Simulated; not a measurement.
# ZrO2: P on a O site, part 2 of 4

What does P on a O site do to the electrons of ZrO2 (Pca2_1 host)? The defect is relaxed in a supercell and its densities are compared with the perfect crystal's.

DFT PBE, scalar-relativistic, plane waves, PAW.

## (4) The neutral defect

input.yaml reads:

```yaml
crystal:
  lattice:
    - [-5.26, 5.068, 5.077]
    - [5.26, -5.068, 5.077]
    - [5.26, 5.068, -5.077]
  atoms:
    - { symbol: Zr, position: [0.7249034221, 0.3735173535, 0.3502443402], spin: 0.2 }
    - { symbol: Zr, position: [0.2559568792, 0.8648751357, 0.348414583] }
    - { symbol: Zr, position: [0.2481271364, 0.3651821761, 0.8554863363] }
    - { symbol: Zr, position: [0.7453423708, 0.8644986998, 0.8529215444] }
    - { symbol: Zr, position: [0.2561898032, 0.1440195068, 0.1485036205] }
    - { symbol: Zr, position: [0.7623045112, 0.6467577038, 0.1502734697] }
    - { symbol: Zr, position: [0.7592070586, 0.1431443845, 0.6464514205] }
    - { symbol: Zr, position: [0.2609664052, 0.6418658575, 0.6457036856] }
    - { symbol: Zr, position: [0.0401079625, 0.095981608, 0.3968658504], spin: 0.2 }
    - { symbol: Zr, position: [0.5095714672, 0.6173940861, 0.3690477637] }
    - { symbol: Zr, position: [0.5168299087, 0.1160015989, 0.8738528239] }
    - { symbol: Zr, position: [0.0214611356, 0.6174005768, 0.8661988232] }
    - { symbol: Zr, position: [1.0039406251, 0.4123055998, 0.1240810901], spin: 0.2 }
    - { symbol: Zr, position: [0.5084250325, 0.9086423691, 0.1359653672] }
    - { symbol: Zr, position: [0.4998829456, 0.399103024, 0.639000851] }
    - { symbol: Zr, position: [0.994944194, 0.8904359713, 0.6397224909] }
    - { symbol: P, position: [0.8571909263, 0.1961922458, 0.2307468808], spin: 0.35 }
    - { symbol: O, position: [0.4081658236, 0.7597762481, 0.2727300361] }
    - { symbol: O, position: [0.3997982909, 0.2509850677, 0.7733845837] }
    - { symbol: O, position: [0.8995631166, 0.7520757391, 0.774167491] }
    - { symbol: O, position: [0.2293312671, 0.3823985027, 0.2137897692] }
    - { symbol: O, position: [0.727038758, 0.8655855807, 0.2400165261] }
    - { symbol: O, position: [0.7334651528, 0.3834583507, 0.7263374846] }
    - { symbol: O, position: [0.2300511366, 0.8757628245, 0.7288754948] }
    - { symbol: O, position: [0.9828257549, -0.0083328378, 0.1060107811], spin: 0.07 }
    - { symbol: O, position: [0.4793039146, 0.49999374, 0.1025709907] }
    - { symbol: O, position: [0.482606732, 0.0058639346, 0.6073148568] }
    - { symbol: O, position: [0.9769300235, 0.504805933, 0.5907734384] }
    - { symbol: O, position: [0.6368210305, 0.129682702, 0.4002897871] }
    - { symbol: O, position: [0.1655425547, 0.6306702575, 0.3956190088] }
    - { symbol: O, position: [0.1449795672, 0.1254902301, 0.89787108] }
    - { symbol: O, position: [0.6507353609, 0.630369927, 0.8996641868] }
    - { symbol: O, position: [0.7331898473, 0.3936378132, 0.1098069997] }
    - { symbol: O, position: [0.2386390023, 0.8853768953, 0.1059004136] }
    - { symbol: O, position: [0.2322299813, 0.3808110916, 0.6111051398] }
    - { symbol: O, position: [0.7300435505, 0.8857553464, 0.6151266333] }
    - { symbol: O, position: [0.5134386279, 0.3754888115, 0.3922865513] }
    - { symbol: O, position: [0.0318346098, 0.8592772946, 0.3970409175] }
    - { symbol: O, position: [0.0229633985, 0.3750012419, 0.8801518002] }
    - { symbol: O, position: [0.5217971404, 0.8712784387, 0.8842051113] }
    - { symbol: O, position: [0.2877642656, 0.1309901379, 0.4071944378] }
    - { symbol: O, position: [0.7680795316, 0.6385251836, 0.4049016099] }
    - { symbol: O, position: [0.7803705196, 0.1407257304, 0.9035809769], spin: 0.07 }
    - { symbol: O, position: [0.2803082872, 0.6365686167, 0.902014648] }
    - { symbol: O, position: [0.4692127815, 0.1325132803, 0.0944546932] }
    - { symbol: O, position: [0.9865031521, 0.632961098, 0.0945451674] }
    - { symbol: O, position: [0.9824381888, 0.116658607, 0.6030654916] }
    - { symbol: O, position: [0.4830010512, 0.6221232463, 0.6002823021] }
magnetization:
  spin_polarized: true
basis:
  ecutwfc: 420
  fft_grid_basis: typed
kpoints:
  mp_grid: { grid: [2, 2, 2] }
hamiltonian:
  xc: pbe
  pseudopotentials: { kind: paw }
scf:
  occupations: { method: gaussian, width: 0.05 }
output:
  forces: true
  stress: false
  eigenvalues: true
  bader: true
  write_density: true
  volumetric_format: npy
  populations: true
```

Run with:

```bash
$ dft run input.yaml --threads 4 --pin off --max-ram 10240MiB --backend cpu --events-out ev --progress --plain --runs-dir out
```

What it wrote:

```text
Warning: RAYON_NUM_THREADS=4 ignored (pool sized by the plan → 4); use --threads N
Engine: dft, aarch64-unknown-linux-gnu
Pseudopotentials: kind: paw
Pseudopotential: Zr, paw, valence charge 12, recommended cutoff 420 eV (normal), Zr.paw
Pseudopotential: P, paw, valence charge 5, recommended cutoff 420 eV (normal), P.paw
Pseudopotential: O, paw, valence charge 6, recommended cutoff 420 eV (normal), O.paw
Functional definition: PBE
  parameter kappa = 0.804
  parameter beta = 0.06672455060314922
  exchange = pbe_x(kappa = kappa, mu = beta*pi^2/3)
  correlation = pbe_c(beta = beta)
Crystal: 48 atoms, lattice volume = 541.364 Å³
Basis set: ecut = 420 eV, 10541 PW (Γ), exchange–correlation on 120×120×120 points (8 copies of the dense FFT grid, shifted against one another)
Bands: 241, of which v1, the nominal top of the filled ones, is band 192 counted from 1 (191 counted from 0)
Symmetry: 1 space group operations
Space group: P1 (ITA 1), of the structure as read, at distance tolerance 8.2e-5 Å
Magnetic group: BNS 1.1 (UNI 1), of the structure as read, at distance tolerance 8.2e-5 Å
k-points: 8
Non-local potential: Zr, projectors of the file, l = 0: 3, l = 1: 2, l = 2: 2, l = 3: 2
Non-local potential: P, projectors of the file, l = 0: 2, l = 1: 2, l = 2: 2
Non-local potential: O, projectors of the file, l = 0: 2, l = 1: 2, l = 2: 1
PAW form: soft (Blöchl's): semilocal exchange-correlation on the pseudo side does not see the compensation charge
PAW one-centre angular grid: Zr, 590 points (default); XC on 64 Gauss nodes
PAW one-centre angular grid: P, 110 points (default); XC on 64 Gauss nodes
PAW one-centre angular grid: O, 110 points (default); XC on 64 Gauss nodes
Initial density: superposition of atomic densities (chi_scale 0.1, normalization cell, long waves kept (reshape's long-wave potential 0.24 eV rms))
Starting moments: Σ|m| = 1.09 μB on 6 of 48 sites
Initial wavefunctions: pseudopotential atomic-orbital guess
Functional: x = pbe(κ = 0.804, μ = 0.2195149727645171), c = pbe(β = 0.06672455060314922)
SCF iter   1: F=—  HF=-85361.778229 eV  |F-HF|=—  |Δ(HF+E_count)|=         —  Δρ=2.99e-2 (↑2.88e-2 ↓2.99e-2)  dr2=2.18e1  dr2_m=7.54e-2  M=0.999 μB ∫|m|=1.036 μB  β_m=0.30  ethr=3.10e-3  ⟨swp⟩=6.1  Hψ=14640  notcnv=0  defer=155
Mixer restart at iter 1: flushing history
preconditioner: auto → Resta (q_TF=auto, 2.575 Å⁻¹)  ε∞=4.2  [insulator: Δε(μ)=0.212 eV  Ē_g=16.737 eV  σ=0.050 eV  W_gap=1.00  n_scr=148 (ndim 8)  ℏωp=29.9 eV  f_vac=0.000  D(μ)=0.05/eV (n_scr^D=0)  ε∞_Penn≈4.2]
spin=Collinear: Resta preconditioning applied to the charge; magnetization (m = ρ↑ − ρ↓) channel mixes plain (no charge-response kernel on spin).
SCF iter   2: F=—  HF=-85361.769933 eV  |F-HF|=—  |Δ(HF+E_count)|=   8.30e-3  Δρ=2.08e-2 (↑2.04e-2 ↓2.08e-2)  dr2=1.01e1  dr2_m=4.48e-2  M=1.000 μB ∫|m|=1.039 μB  β_m=0.56  ethr=3.10e-3  ⟨swp⟩=2.2  Hψ=4569  notcnv=0  defer=682
SCF iter   3: F=—  HF=-85365.508295 eV  |F-HF|=—  |Δ(HF+E_count)|=    3.74e0  Δρ=7.08e-3 (↑7.08e-3 ↓7.04e-3)  dr2=1.20e0  dr2_m=5.94e-3  M=1.000 μB ∫|m|=1.071 μB  β_m=0.60  ethr=2.63e-3  ⟨swp⟩=2.5  Hψ=5548  notcnv=0  defer=682
SCF iter   4: F=—  HF=-85365.598486 eV  |F-HF|=—  |Δ(HF+E_count)|=   9.02e-2  Δρ=3.02e-3 (↑3.02e-3 ↓2.97e-3)  dr2=1.26e-1  dr2_m=1.31e-3  M=1.000 μB ∫|m|=1.096 μB  β_m=0.70  ethr=3.14e-4  ⟨swp⟩=2.3  Hψ=6411  notcnv=0  defer=688
SCF iter   5: F=—  HF=-85365.688400 eV  |F-HF|=—  |Δ(HF+E_count)|=   8.99e-2  Δρ=1.19e-3 (↑1.10e-3 ↓1.19e-3)  dr2=3.26e-2  dr2_m=1.78e-4  M=1.000 μB ∫|m|=1.099 μB  β_m=0.73  ethr=3.29e-5  ⟨swp⟩=2.0  Hψ=5963  notcnv=0  defer=688
SCF iter   6: F=—  HF=-85365.696482 eV  |F-HF|=—  |Δ(HF+E_count)|=   8.08e-3  Δρ=4.09e-4 (↑4.09e-4 ↓3.90e-4)  dr2=3.10e-3  dr2_m=6.82e-6  M=1.000 μB ∫|m|=1.102 μB  β_m=0.75  ethr=8.51e-6  ⟨swp⟩=2.0  Hψ=5710  notcnv=0  defer=688
SCF iter   7: F=—  HF=-85365.698508 eV  |F-HF|=—  |Δ(HF+E_count)|=   2.03e-3  Δρ=2.38e-4 (↑2.33e-4 ↓2.38e-4)  dr2=1.09e-3  dr2_m=1.47e-6  M=1.000 μB ∫|m|=1.102 μB  β_m=0.70  ethr=8.10e-7  ⟨swp⟩=2.0  Hψ=5891  notcnv=0  defer=688
SCF iter   8: F=—  HF=-85365.698852 eV  |F-HF|=—  |Δ(HF+E_count)|=   3.44e-4  Δρ=7.40e-5 (↑6.68e-5 ↓7.40e-5)  dr2=8.89e-5  dr2_m=1.08e-6  M=1.000 μB ∫|m|=1.102 μB  β_m=0.82  ethr=2.84e-7  ⟨swp⟩=2.0  Hψ=5879  notcnv=0  defer=688
SCF iter   9: F=—  HF=-85365.698916 eV  |F-HF|=—  |Δ(HF+E_count)|=   6.45e-5  Δρ=2.33e-5 (↑2.33e-5 ↓2.26e-5)  dr2=9.92e-6  dr2_m=5.65e-8  M=1.000 μB ∫|m|=1.102 μB  β_m=0.85  ethr=2.32e-8  ⟨swp⟩=2.0  Hψ=5692  notcnv=0  defer=688
SCF iter  10: F=—  HF=-85365.698923 eV  |F-HF|=—  |Δ(HF+E_count)|=   6.68e-6  Δρ=1.90e-5 (↑1.90e-5 ↓1.90e-5)  dr2=6.50e-6  dr2_m=6.65e-9  M=1.000 μB ∫|m|=1.102 μB  β_m=0.71  ethr=2.59e-9  ⟨swp⟩=2.0  Hψ=5896  notcnv=0  defer=688
SCF iter  11: F=—  HF=-85365.698922 eV  |F-HF|=—  |Δ(HF+E_count)|=   6.00e-7  Δρ=4.34e-6 (↑4.16e-6 ↓4.34e-6)  dr2=3.14e-7  dr2_m=2.22e-9  M=1.000 μB ∫|m|=1.102 μB  β_m=0.77  ethr=1.70e-9  ⟨swp⟩=2.0  Hψ=5686  notcnv=0  defer=688
SCF iter  12: F=—  HF=-85365.698923 eV  |F-HF|=—  |Δ(HF+E_count)|=   3.26e-7  Δρ=1.67e-6 (↑1.66e-6 ↓1.67e-6)  dr2=4.84e-8  dr2_m=2.74e-10  M=1.000 μB ∫|m|=1.102 μB  β_m=0.78  ethr=8.19e-11  ⟨swp⟩=2.0  Hψ=5721  notcnv=0  defer=688
SCF iter  13: F=-85365.698923 eV  HF=-85365.698923 eV  |F-HF|=4.57e-9  |Δ(HF+E_count)|=   2.63e-8  Δρ=7.40e-7 (↑7.37e-7 ↓7.40e-7)  dr2=1.02e-8  dr2_m=1.05e-11  M=1.000 μB ∫|m|=1.102 μB  ethr=1.26e-11  ⟨swp⟩=9.2  Hψ=16837  notcnv=0
SCF 1 converged in 13 iterations: F = -85365.698923 eV  dr2 = 1.02e-8
SCF converged after 13 iterations
Magnetization: 1.0000 μB (192.0000 up, 191.0000 down)
Absolute magnetization: 1.1058 μB (∫|ρ↑−ρ↓|, with the PAW one-centre terms)
Spin contamination: 0.0042 ħ² per cell (⟨S²⟩ above its minimum at these occupations)
Per-site moments (μB) at R_I (Å): [(0.028020991623497825, 0.8444872617465012), (0.000424351692256661, 0.8438094301206976), (0.00012064416162764567, 0.8273305565933791), (-0.002194961853618191, 0.8530656461953506), (0.0020848015524655944, 0.8346665829843549), (-0.0003521411220089467, 0.8380242672500218), (0.005382260882358226, 0.8325183997170565), (0.0018523888405799292, 0.8415670008613302), (-0.00045228425854897125, 0.8438077873469837), (0.00014233716321461262, 0.8310164256171255), (0.0001653334365189886, 0.8441713142598053), (0.0012011986844511328, 0.8406850883115685), (0.0018752972906817286, 0.835682021090091), (-0.00046956452401258176, 0.8508449141079657), (0.0006530415745326691, 0.8326167466739375), (0.00025983078877671106, 0.8361274376235894), (0.34938581260663304, 0.9884411069380544), (0.0005424076626803718, 0.8310164256171255), (0.00018724092841530674, 0.8441713142598053), (0.0023117970535947966, 0.8406850883115685), (-0.00011071470988511205, 0.835682021090091), (0.008271619329736512, 0.8445292067161368), (0.0005043069892339274, 0.8326167466739375), (0.0008832816528179657, 0.8361274376235894), (0.0678761376931179, 0.8530656461953506), (0.0001949207243482747, 0.8273305565933791), (0.0022466534376051903, 0.8438094301206976), (0.02944457011079825, 0.8528625582664503), (0.01899560294678264, 0.8325183997170565), (0.006115929519486424, 0.8415670008613302), (0.00022073934101844692, 0.8346665829843549), (0.0002244885047938348, 0.8380242672500218), (-0.0005770472225541017, 0.8560833090226124), (0.0027976799072809114, 0.8890433581664114), (0.004484358357629828, 0.8898795301426246), (0.001368057227290916, 0.878802303451657), (0.00941142305357054, 0.8444872617465012), (0.0012434900098728361, 0.8586472046870253), (4.454853343815665e-5, 0.8737028011402098), (0.017206919089465807, 0.8747581324195873), (0.00099639963799974, 0.8574885196903844), (0.002509982363018781, 0.8740392587197359), (0.07355049743053353, 0.8945928527433976), (0.0005155522434726073, 0.8857998868076704), (0.0015201213142845248, 0.8755294431492765), (0.0028894006926081105, 0.8691418627474018), (0.0011240428846943052, 0.8438077873469837), (0.00035244476372156303, 0.8832282112947545)]
Free energy (F): -85365.698923 eV
Harris-Foulkes:  -85365.698923 eV  (|F-HF|=4.57e-9)
Internal energy: -85365.698923 eV  (E = F + TS)
E sigma→0 (E₀):  -85365.698923 eV
Fermi energy:    13.260218 eV
--- Per-component energies (eV) ---
  E_band       = -1087.532271
  E_kinetic    = 10922.702124
  E_local      = -18782.502753  (includes V_loc(G=0)·N_el)
  E_nonlocal   = 2735.378854
  E_hartree    = 6255.710179
  E_xc         = -4983.826520
  E_vxc        = -6098.115256  (∫ρ·V_xc dr)
  E_paw        = -52717.428727  (= ΣΔE_a)
  E_vpaw       = -2376.496210  (= ΣTr[D̂ρ^β])
  E_aug_tail   = 0.076952  (compensation charges beyond the density's cutoff)
  E_ewald      = -28795.809031
  E_smearing   = -0.000000  (= −TS)
  E_closure    = -0.000000  (closes the sum)
  Σ components = -85365.698923   (vs F -85365.698923, Δ=0.00e0)
--- Forces (eV/Å), atoms counted from 1 ---
  atom   1  Zr    -0.02452395    -0.00914898    -0.00761234
  atom   2  Zr     0.00413057     0.00197090    -0.00180940
  atom   3  Zr     0.00512773     0.01357351     0.01312310
  atom   4  Zr    -0.00819694     0.02701089    -0.01060302
  atom   5  Zr     0.00101279     0.00207295    -0.01163919
  atom   6  Zr     0.00194143    -0.02253731     0.02228504
  atom   7  Zr     0.01774242     0.00278062    -0.02317675
  atom   8  Zr    -0.00402334     0.01867174     0.01404584
  atom   9  Zr    -0.00907367    -0.00211172     0.03323504
  atom  10  Zr    -0.00807080    -0.01888541     0.01352895
  atom  11  Zr     0.00877336     0.00079454     0.00880138
  atom  12  Zr     0.02867306     0.00994328    -0.01509026
  atom  13  Zr    -0.00013721    -0.01572241    -0.00412492
  atom  14  Zr    -0.02045881     0.02254671     0.00482433
  atom  15  Zr     0.01679694     0.01608808    -0.00146150
  atom  16  Zr     0.01431805    -0.00033048    -0.01102697
  atom  17  P     -0.00830119     0.01911598    -0.01421119
  atom  18  O     -0.00768832     0.01625929    -0.01348172
  atom  19  O      0.01458748    -0.00587400     0.00586425
  atom  20  O     -0.00381448     0.00233194     0.01678375
  atom  21  O      0.00137694     0.00841643     0.00960324
  atom  22  O     -0.00147634    -0.01778055    -0.00565687
  atom  23  O     -0.00425725     0.00854482    -0.00158485
  atom  24  O      0.00843394    -0.01246332    -0.00387752
  atom  25  O      0.00442259    -0.00635967     0.00152447
  atom  26  O      0.00309416    -0.01409561    -0.00168187
  atom  27  O     -0.00176011     0.01233549     0.00964637
  atom  28  O     -0.02729012    -0.00919324     0.00008726
  atom  29  O      0.00911277    -0.00316641     0.01644058
  atom  30  O     -0.00052389    -0.00800080    -0.00088268
  atom  31  O     -0.00408324    -0.00303085     0.00207177
  atom  32  O     -0.00656758    -0.00395149    -0.00805115
  atom  33  O      0.00021876     0.00277810    -0.00838092
  atom  34  O      0.00247297    -0.00056827    -0.00088671
  atom  35  O     -0.00417936    -0.00861137     0.00596465
  atom  36  O     -0.00249626     0.00100889     0.00333780
  atom  37  O     -0.00294766    -0.00888301    -0.00760011
  atom  38  O     -0.00075885    -0.00801938     0.00015447
  atom  39  O     -0.00761060    -0.00371409    -0.00853836
  atom  40  O      0.01351667    -0.00012921     0.00234399
  atom  41  O     -0.00333013    -0.00187963    -0.00500539
  atom  42  O      0.00177415     0.00180755    -0.01052250
  atom  43  O     -0.00056005     0.00361946     0.00469788
  atom  44  O     -0.01367153    -0.00612551    -0.00360225
  atom  45  O      0.01752683    -0.00395030     0.00220774
  atom  46  O     -0.01091415    -0.00022889     0.00321372
  atom  47  O      0.01834673     0.00831500    -0.00003771
  atom  48  O     -0.00668356    -0.00523660    -0.01326417
  max |Σ_I F_I| component: 2.47e-5 eV/Å
--- Band table (eV; the first three rows and the last of 16) ---
[... 4 lines left out ...]
--- Löwdin populations: 48 sites ---
  site symbol       q [e]    m [muB]
     0     Zr     10.7217     0.0654
     1     Zr     10.5816     0.0012
     2     Zr     10.5647     0.0002
     3     Zr     10.5654    -0.0055
     4     Zr     10.5681     0.0051
     5     Zr     10.5902    -0.0012
     6     Zr     10.5569     0.0115
     7     Zr     10.5573     0.0031
     8     Zr     10.8089     0.0019
     9     Zr     10.5607     0.0010
    10     Zr     10.5739     0.0015
    11     Zr     10.5685     0.0029
    12     Zr     10.7295     0.0046
    13     Zr     10.6200    -0.0006
    14     Zr     10.5696     0.0014
    15     Zr     10.5754     0.0005
    16      P      5.1596     0.6207
    17      O      6.6471     0.0007
    18      O      6.6764     0.0001
    19      O      6.6592     0.0023
    20      O      6.6656    -0.0000
    21      O      6.6650     0.0095
    22      O      6.6765     0.0006
    23      O      6.6697     0.0010
    24      O      6.6735     0.0746
    25      O      6.6608     0.0002
    26      O      6.6690     0.0022
    27      O      6.6821     0.0298
    28      O      6.6562     0.0213
    29      O      6.6617     0.0074
    30      O      6.6627     0.0003
    31      O      6.6610     0.0002
    32      O      6.6684    -0.0001
    33      O      6.6658     0.0026
    34      O      6.6685     0.0044
    35      O      6.6676     0.0015
    36      O      6.6353     0.0132
    37      O      6.6449     0.0017
    38      O      6.6515    -0.0000
    39      O      6.6534     0.0163
    40      O      6.6513     0.0012
    41      O      6.6487     0.0033
    42      O      6.6645     0.0741
    43      O      6.6782     0.0006
    44      O      6.6549     0.0020
    45      O      6.6605     0.0038
    46      O      6.6447     0.0010
    47      O      6.6642     0.0003
  spilling = 0.004227 (of n_electrons = 383.000000)
--- Bader charges: 48 sites ---
  site symbol  charge [e]  shift [e]    m [muB]
     0     Zr      2.4548     0.0002     0.0617
     1     Zr      2.5871     0.0002     0.0009
     2     Zr      2.5897     0.0002     0.0003
     3     Zr      2.5931     0.0000    -0.0033
     4     Zr      2.5958     0.0002     0.0043
     5     Zr      2.5829     0.0005    -0.0007
     6     Zr      2.5960     0.0002     0.0106
     7     Zr      2.6030     0.0001     0.0034
     8     Zr      2.3852     0.0002     0.0032
     9     Zr      2.6021     0.0002     0.0004
    10     Zr      2.5923     0.0000     0.0012
    11     Zr      2.5908     0.0001     0.0024
    12     Zr      2.4542     0.0000     0.0056
    13     Zr      2.5514     0.0002    -0.0001
    14     Zr      2.5919     0.0002     0.0014
    15     Zr      2.5886     0.0003     0.0005
    16      P     -0.8741     0.0012     0.6076
    17      O     -1.2838     0.0005     0.0006
    18      O     -1.2980     0.0002     0.0002
    19      O     -1.2925     0.0004     0.0028
    20      O     -1.2874     0.0003     0.0000
    21      O     -1.2763     0.0004     0.0094
    22      O     -1.2915     0.0003     0.0007
    23      O     -1.2853     0.0003     0.0011
    24      O     -1.2688     0.0001     0.0745
    25      O     -1.2805     0.0004     0.0002
    26      O     -1.2889     0.0003     0.0028
    27      O     -1.2980     0.0001     0.0378
    28      O     -1.2767     0.0004     0.0234
    29      O     -1.2902     0.0003     0.0065
    30      O     -1.2859     0.0004     0.0002
    31      O     -1.2900     0.0004     0.0002
    32      O     -1.3028     0.0001    -0.0001
    33      O     -1.2958     0.0002     0.0035
    34      O     -1.3094     0.0002     0.0068
    35      O     -1.2999     0.0002     0.0017
    36      O     -1.2878     0.0000     0.0106
    37      O     -1.2963     0.0001     0.0012
    38      O     -1.3024     0.0001     0.0001
    39      O     -1.3033     0.0002     0.0218
    40      O     -1.3054     0.0000     0.0012
    41      O     -1.3010     0.0000     0.0031
    42      O     -1.2871     0.0003     0.0819
    43      O     -1.3042     0.0003     0.0006
    44      O     -1.3001     0.0002     0.0016
    45      O     -1.3014     0.0001     0.0032
    46      O     -1.2953     0.0000     0.0024
    47      O     -1.2989     0.0002     0.0005
  estimated error of the sums over rays = 5.1e-4 e
```

It took 3.2 min on 4 threads of Arm Neoverse V1, shared host; peak memory 3.6 GiB.

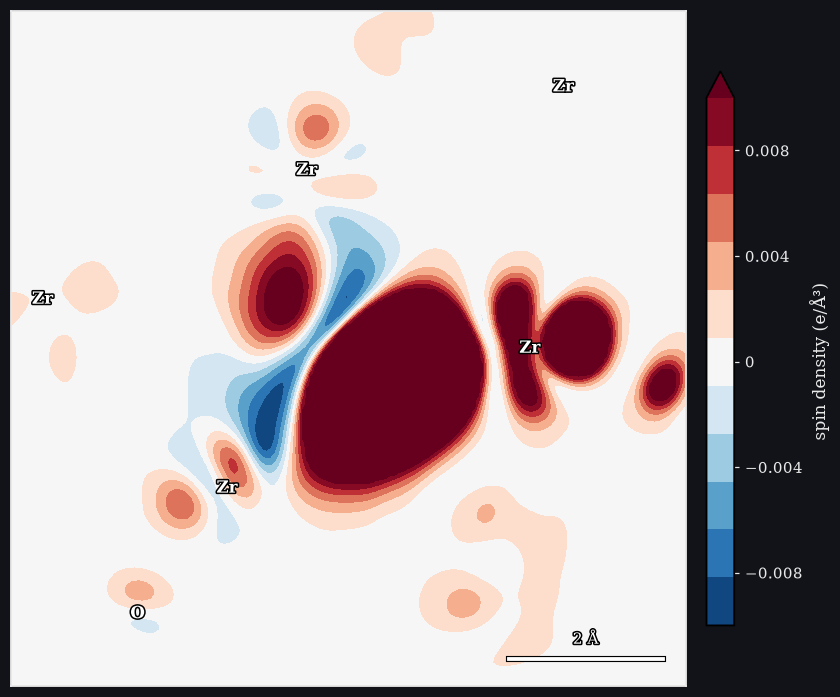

Spin density (up less down): a map on a plane through the defect site (centre) and two of its neighbours.

*How large is the moment, and where does it sit?*

The supercell carries 1.0 μB.
The unpaired spin is localised: about 90 % lies on the atoms within 3.2 Å of the site, which are 25 % of all atoms; mostly on the P atom at the site (60 %), two O atoms 2.9 Å from the site (15 % together) and one Zr atom 2.3 Å from the site (under 10 %).

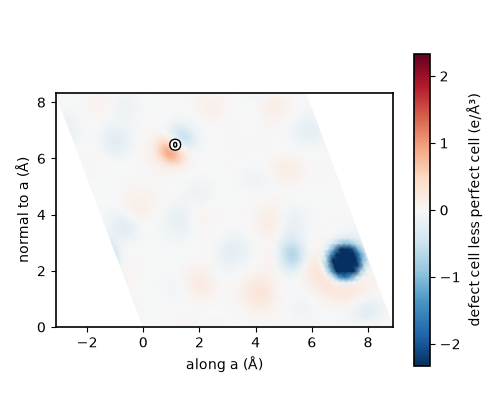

Density of the defect cell less that of the perfect one in a lattice plane of the grid's cell (edges 8.90 and 8.90 Å, at 0.251 of the third edge), which holds O; moved atoms show as pairs of gain and loss.

[end of part 2 of 4]
